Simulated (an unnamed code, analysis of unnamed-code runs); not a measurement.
# MgH2(010): segregation of In_Mg, part 2 of 3

How does the energy of In_Mg change with depth under the (010) face of MgH2? Model: a cell of 96 host atoms with 1 Mg taken out and 1 In put in, a symmetric slab with vacuum.

unnamed code; plane-wave PAW DFT, PBE; a slab with vacuum, neutral defects.

So far. Step 2 (The clean slab): On a dense mesh the slab's energy differs by under 1 meV an atom, so the sampling is kept; the layers are compared at one sampling, where most of this error should cancel, which was not tested. Step 3 (Does the supercell reconstruct?): Atoms end at most 0.01 Å from the small cell's positions, so the small cell's structure is at least a local minimum.

## (4) The defect, layer by layer

Level of this step: plane-wave PAW DFT, PBE, periodic cell with vacuum; relaxation of a neutral defect in a slab (unnamed code).

Each layer's defect is relaxed from random displacements. Layer 1 is shown in full.

Input file layer1_M1.relax/input.yaml:

```yaml
crystal:
  lattice:
    - [8.958144, 0.0, 0.0]
    - [0.0, 10.785244, 0.0]
    - [0.0, 0.0, 22.0]
  atoms:
    - { symbol: Mg, position: [0.27422646, 0.41305868, 0.33177671] }
    - { symbol: Mg, position: [0.50537295, 0.33160174, 0.44319718] }
[... 2 atom lines left out ...]
    - { symbol: Mg, position: [0.25536769, 0.41866483, 0.55638712] }
    - { symbol: In, position: [0.52434761, 0.33726157, 0.66779288] }
    - { symbol: Mg, position: [0.22721074, 0.08724916, 0.66782949] }
    - { symbol: Mg, position: [0.49590105, 0.1686595, 0.5563809] }
[... 3 atom lines left out ...]
    - { symbol: H, position: [0.13693595, 0.44497609, 0.48182207] }
[... 4 atom lines left out ...]
    - { symbol: H, position: [0.35370253, 0.43838392, 0.63647182] }
    - { symbol: H, position: [0.11586091, 0.30670797, 0.59095826] }
    - { symbol: H, position: [0.38695485, 0.30533838, 0.51776832] }
    - { symbol: H, position: [0.10584021, 0.47117953, 0.70758646] }
    - { symbol: H, position: [0.36432639, 0.05534836, 0.51777543] }
    - { symbol: H, position: [0.14529047, 0.22113579, 0.70758465] }
    - { symbol: H, position: [0.39752938, 0.18841775, 0.63638294] }
    - { symbol: H, position: [0.13543348, 0.05667347, 0.59098163] }
[... 5 atom lines left out ...]
    - { symbol: Mg, position: [0.5241697, 0.83718313, 0.66778975] }
    - { symbol: Mg, position: [0.22691026, 0.58726829, 0.66782243] }
    - { symbol: Mg, position: [0.49584291, 0.66863606, 0.55637102] }
[... 8 atom lines left out ...]
    - { symbol: H, position: [0.35374908, 0.93842909, 0.63639213] }
[... 2 atom lines left out ...]
    - { symbol: H, position: [0.10632781, 0.9711163, 0.70763912] }
    - { symbol: H, position: [0.36417772, 0.55535912, 0.51780022] }
    - { symbol: H, position: [0.14509338, 0.72108771, 0.70767137] }
    - { symbol: H, position: [0.39737793, 0.68841615, 0.63640734] }
    - { symbol: H, position: [0.13536454, 0.55666639, 0.59097092] }
[... 4 atom lines left out ...]
    - { symbol: Mg, position: [0.75540277, 0.41869263, 0.55635877] }
    - { symbol: Mg, position: [1.02419732, 0.33719272, 0.66782644] }
    - { symbol: Mg, position: [0.72691992, 0.08714592, 0.66781709] }
    - { symbol: Mg, position: [0.99596156, 0.1686655, 0.55640501] }
[... 3 atom lines left out ...]
    - { symbol: H, position: [0.63688829, 0.44494662, 0.48183009] }
[... 1 atom line left out ...]
    - { symbol: H, position: [0.61430801, 0.19497016, 0.48178651] }
[... 2 atom lines left out ...]
    - { symbol: H, position: [0.85380456, 0.43839692, 0.6363262] }
    - { symbol: H, position: [0.61587597, 0.30667423, 0.5909306] }
    - { symbol: H, position: [0.88699825, 0.30528948, 0.51777211] }
    - { symbol: H, position: [0.60641994, 0.47099977, 0.70760259] }
    - { symbol: H, position: [0.86429334, 0.05534025, 0.51782779] }
    - { symbol: H, position: [0.64495215, 0.22095526, 0.7075893] }
    - { symbol: H, position: [0.89751645, 0.18837948, 0.63644114] }
    - { symbol: H, position: [0.63541794, 0.05666302, 0.5909448] }
[... 6 atom lines left out ...]
    - { symbol: Mg, position: [0.72711942, 0.58724069, 0.66778374] }
[... 9 atom lines left out ...]
    - { symbol: H, position: [0.85364994, 0.93833112, 0.63650901] }
    - { symbol: H, position: [0.61588876, 0.80662275, 0.59095835] }
[... 1 atom line left out ...]
    - { symbol: H, position: [0.60586361, 0.97108203, 0.70758974] }
    - { symbol: H, position: [0.8641984, 0.55543874, 0.51776762] }
    - { symbol: H, position: [0.64499832, 0.72100993, 0.70756096] }
    - { symbol: H, position: [0.8976022, 0.68841025, 0.63644943] }
    - { symbol: H, position: [0.63525304, 0.55661903, 0.59098504] }
basis:
  ecutwfc: 420
  xc_grid: 2
hamiltonian:
  xc: pbe
kpoints:
  mp_grid: { grid: [2, 2, 1] }
magnetization:
  spin_polarized: true
  initial_magnetization: 1
  spin_locking: { lock_magnetization: hard }
scf:
  occupations: { method: fermi_dirac, width: 0.01 }
  max_iter: 80
output:
  forces: true
relax:
  f_tol: 0.03
  max_steps: 90
  random_displacement: { amplitude: 0.05, seed: 7061 }
```

On the command line:

```sh
dft run input.yaml --threads 4 --pin off --max-ram 18841MiB --backend cpu --events-out ev --progress --plain --runs-dir out
```

Numbers of over 12 decimals in the logs are rounded to 6 here.

The program printed:

```text
[...]
Crystal: 96 atoms, lattice volume = 2125.547 Å³
Basis set: ecut = 420 eV, 41501 PW (Γ), exchange–correlation on 120×150×300 points (8 copies of the dense FFT grid, shifted against one another)
Bands: 290, of which v1, the nominal top of the filled ones, is band 194 counted from 1 (193 counted from 0)
Symmetry: 1 space group operations
k-points: 4
[...]
Starting moments: Σ|m| = 1 μB on 96 of 96 sites
[...]
SCF iter   1: F=—  HF=-66282.537518 eV  |F-HF|=—  |Δ(HF+E_count)|=         —  Δρ=2.88e-2 (↑2.85e-2 ↓2.88e-2)  dr2=6.95e1  dr2_m=3.81e-2  M=1.000 μB ∫|m|=1.041 μB  β_m=0.30  ethr=3.10e-3  ⟨swp⟩=7.8  Hψ=11465  notcnv=0  defer=369
[...]
spin=Collinear: Resta preconditioning applied to the charge; magnetization (m = ρ↑ − ρ↓) channel mixes plain (no charge-response kernel on spin).
SCF iter   2: F=—  HF=-66268.526538 eV  |F-HF|=—  |Δ(HF+E_count)|=    1.40e1  Δρ=1.86e-2 (↑1.83e-2 ↓1.86e-2)  dr2=3.02e1  dr2_m=2.16e-2  M=1.000 μB ∫|m|=1.039 μB  β_m=0.59  ethr=3.10e-3  ⟨swp⟩=2.0  Hψ=3052  notcnv=0  defer=716
[...]
SCF iter   8: F=-66258.801215 eV  HF=-66258.801215 eV  |F-HF|=3.49e-7  |Δ(HF+E_count)|=   4.15e-6  Δρ=2.38e-6 (↑2.38e-6 ↓2.14e-6)  dr2=4.95e-7  dr2_m=1.05e-8  M=1.000 μB ∫|m|=1.074 μB  ethr=3.06e-9  ⟨swp⟩=3.5  Hψ=4460  notcnv=0
SCF 1 converged in 8 iterations: F = -66258.801215 eV  dr2 = 4.95e-7
[...]
relax step   1: F+E_penalty+E_count = -66258.80121499 eV  Δ(F+E_penalty+E_count) = +0.000e0 eV  max|allowed force component| = 9.835e-1 eV/Å  Δτ_max = 0.0000 Å  (8 SCF iters, dr2 threshold 2.25e-5 eV, accepted)
[...]
relax step   2: F+E_penalty+E_count = -66259.60086906 eV  Δ(F+E_penalty+E_count) = -7.997e-1 eV  max|allowed force component| = 3.711e-1 eV/Å  Δτ_max = 0.1947 Å  (6 SCF iters, dr2 threshold 6.05e-5 eV, accepted)
[...]
relax step   4: F+E_penalty+E_count = -66259.81518893 eV  Δ(F+E_penalty+E_count) = -3.103e-2 eV  max|allowed force component| = 8.312e-2 eV/Å  Δτ_max = 0.0701 Å  (6 SCF iters, dr2 threshold 2.97e-6 eV, accepted)
[...]
relax step   6: F+E_penalty+E_count = -66259.82254267 eV  Δ(F+E_penalty+E_count) = -6.345e-9 eV  max|allowed force component| = 1.917e-2 eV/Å  Δτ_max = 0.0000 Å  (2 SCF iters, accepted)
SCF converged after 2 iterations
Magnetization: 1.0000 μB (194.0000 up, 193.0000 down)
Absolute magnetization: 1.0744 μB (∫|ρ↑−ρ↓|, with the PAW one-centre terms)
[...]
Per-site moments (μB) at R_I (Å): [(3.8967920914986895e-5, 0.758532), (0.000320559, 0.783935), (9.972053418497387e-5, 0.781616), [... 93 left out ...]
Free energy (F): -66259.822543 eV
[...]
Internal energy: -66259.822543 eV  (E = F + TS)
E sigma→0 (E₀):  -66259.822543 eV
Fermi energy:    -0.003175 (↑ 0.512187, ↓ -0.763511) eV
[...]
--- Forces (eV/Å), atoms counted from 1 ---
  atom   1  Mg     0.00105610     0.00128633     0.00367912
  atom   2  Mg     0.00070791    -0.00036881     0.00361530
  [... 3 atoms left out ...]
  atom   6  In     0.01917180     0.01450033    -0.00546492
  [... 1 atom left out ...]
  atom   8  Mg     0.00124167     0.00010566     0.00409021
  [... 8 atoms left out ...]
  atom  17  H      0.00228198     0.00120014     0.00637945
  [... 5 atoms left out ...]
  atom  23  H     -0.00215362     0.00100027    -0.00179885
  [... 41 atoms left out ...]
  atom  65  H      0.00012216     0.00327682    -0.00374274
  atom  66  H     -0.01029950    -0.00231176     0.00462797
  [... 1 atom left out ...]
  atom  68  H     -0.00437797    -0.00793618    -0.00259448
  [... 1 atom left out ...]
  atom  70  H     -0.00832701    -0.00040248    -0.00090252
  [... 8 atoms left out ...]
  atom  79  Mg    -0.00380145    -0.00823663    -0.00192180
  [... 16 atoms left out ...]
  atom  96  H     -0.00568011     0.00129704    -0.00198438
  max |Σ_I F_I| component: 7.60e-5 eV/Å
--- Relaxed structure (6 steps of the walk, 6 accepted, 0 SCFs on fresh bases) ---
  F+E_penalty+E_count = -66259.82254267 eV   max|allowed force component| = 1.917e-2 eV/Å
  atoms:
    - { symbol: Mg, position: [0.273646, 0.412946, 0.331578] }
    - { symbol: Mg, position: [0.504334, 0.331133, 0.443972] }
    [... 3 atoms left out ...]
    - { symbol: In, position: [0.514789, 0.331387, 0.687314] }
    [... 1 atom left out ...]
    - { symbol: Mg, position: [0.493713, 0.169616, 0.558893] }
    [... 8 atoms left out ...]
    - { symbol: H, position: [0.353928, 0.444041, 0.634935] }
    [... 5 atoms left out ...]
    - { symbol: H, position: [0.392396, 0.177511, 0.636824] }
    [... 41 atoms left out ...]
    - { symbol: H, position: [0.858740, 0.441231, 0.634117] }
    - { symbol: H, position: [0.608916, 0.310673, 0.601321] }
    [... 1 atom left out ...]
    - { symbol: H, position: [0.635191, 0.469554, 0.710615] }
    [... 1 atom left out ...]
    - { symbol: H, position: [0.666609, 0.213500, 0.712771] }
    [... 8 atoms left out ...]
    - { symbol: Mg, position: [0.739030, 0.592790, 0.665191] }
    [... 16 atoms left out ...]
    - { symbol: H, position: [0.637239, 0.558604, 0.591349] }
```

The job ended after 7.6 min (4 threads of Arm Neoverse V1, shared host; peak memory 10 GiB; 30 min of CPU time).

Step by step:

```
step  energy less that of the first step (eV)  largest force component (eV/Å)
   1                                   0.0000                          0.9835
   2                                  -0.7997                          0.3711
   3                                  -0.9829                          0.1445
   4                                  -1.0140                          0.0831
   5                                  -1.0213                          0.0192
   6                                  -1.0213                          0.0192
```

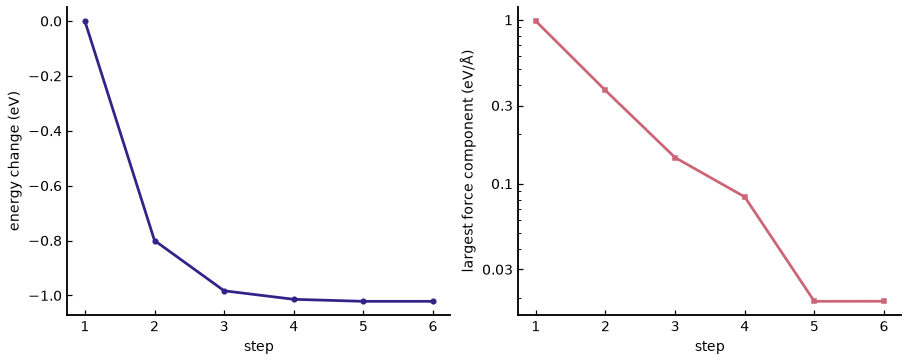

Energy and largest force along the relaxation.

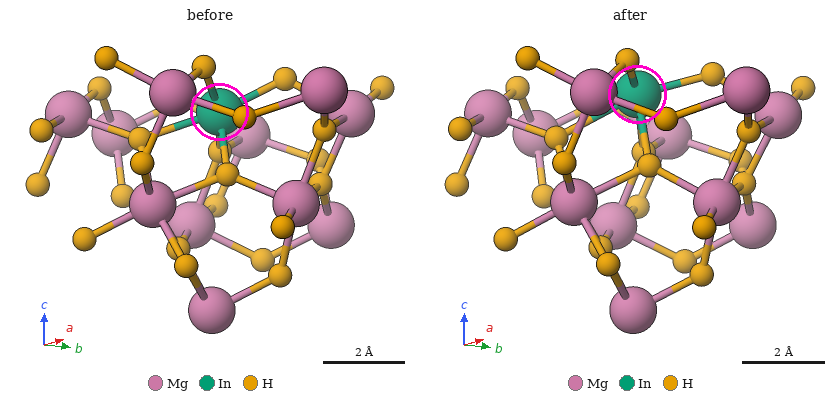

Before and after: the atoms that start within 5 Å of the centre. In6, which moves most, is ringed if it is among them.

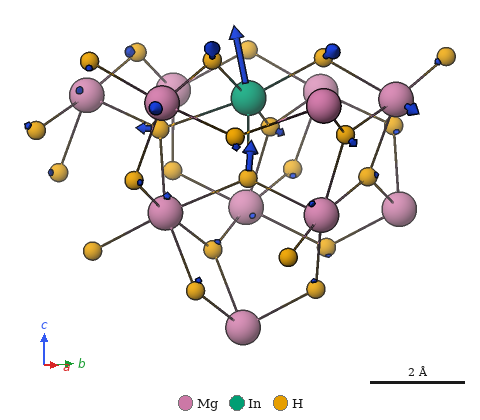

Displacements in the relaxation from the typed sites near the centre, exaggerated, the mean shift taken out; the longest in the cell stands for 0.44 Å.

The atoms that moved most (Å, from the sites as typed, ahead of the random displacement, the mean shift of all atoms taken out):

```
atom      dx      dy      dz  length
 In6  -0.083  -0.061   0.428   0.441
 H68   0.261  -0.013   0.065   0.269
 H70   0.197  -0.078   0.113   0.240
 H66  -0.059   0.046   0.228   0.240
Mg55   0.109  -0.085  -0.028   0.141
Mg79   0.110   0.062  -0.058   0.139
 H23  -0.043  -0.115   0.009   0.123
 H22  -0.091  -0.023   0.001   0.094
```

Neighbours of In6 at the end:

```
atom  distance (Å)
 H68         1.910
 H70         1.944
 H66         2.083
 H17         2.209
 H23         2.278
 Mg8         3.326
Mg55         3.412
 H96         3.416
```

All relaxations:

```
layer  depth (Å)  moment (μB)    outcome  structures computed  largest displacement from the input (Å)     time
    1       0.88            1  converged                    6                                     0.44  7.6 min
    2       3.33            1  converged                   11                                     1.21   14 min
```

The relaxation ends 11 meV an atom lower than the displaced start, with a largest force component of 0.019 eV/Å.

[end of part 2 of 3]

[Logs are printed without paths, hosts, clocks, repeated set-up lines and the standing remarks that a program may print on its own settings, such as how far it seeks lower states.]

[Hosts, paths, dates, database ids (printed as entryN), source tags and the programs' standing remarks are cut or masked in the printed files.]

[Maps of the electrostatic potential energy from the unnamed code leave out the sawtooth potential of an applied field or a dipole correction, so their vacuum need not be flat.]
